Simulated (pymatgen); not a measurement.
# Al₂ZnS₄ seen with X-rays and with neutrons

Al₂ZnS₄ (space group Fd3̄m, No. 227); a = 10.005 Å. Both patterns were computed from this one structure by kinematic theory, for Mo Kα radiation (0.7107 Å) and neutrons of 1.5402 Å (nuclear scattering alone). The axis Q = 4π sin θ/λ doesn’t depend on the wavelength, so lines of the same planes stand at the same place.

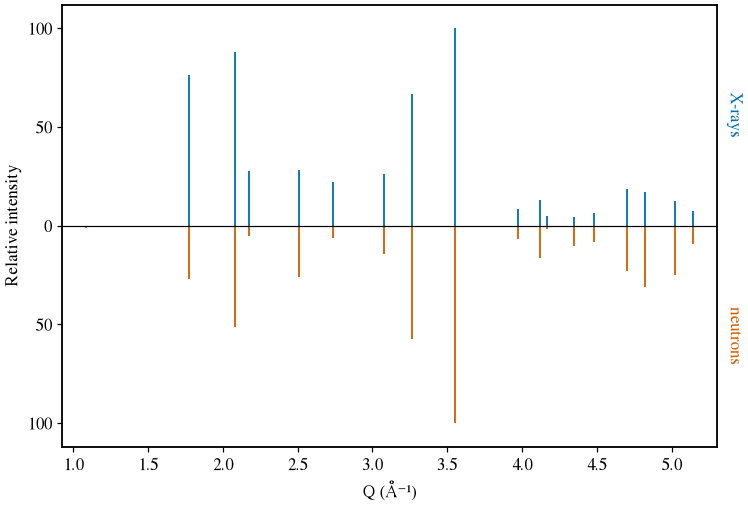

(440), at d = 1.769 Å, is the strongest line with both in the range shown. (220) goes from 76 % with X-rays to 27 % with neutrons. X-rays scatter from electrons, so Zn with 30 of them outweighs Al with 13, and the atoms' scattering falls off towards high Q. Neutrons scatter from nuclei, without such a fall-off, and with scattering lengths that have nothing to do with the number of electrons: 5.7 fm for Zn, 2.8 fm for S and 3.4 fm for Al. The X-ray pattern was computed with B factors of 0.8 to 0.9 Å², the neutron pattern with the atoms at rest. Both patterns are scaled to their strongest line in the range shown; lines under about 1 % are missing.

Measured cost of the runs behind these results (pymatgen, Al2ZnS4), all on 1 thread of Arm Neoverse V2, shared host:

| run | wall time |
| --- | --- |
| X-ray powder pattern | 1.2 s |
| neutron powder pattern | 1.2 s |
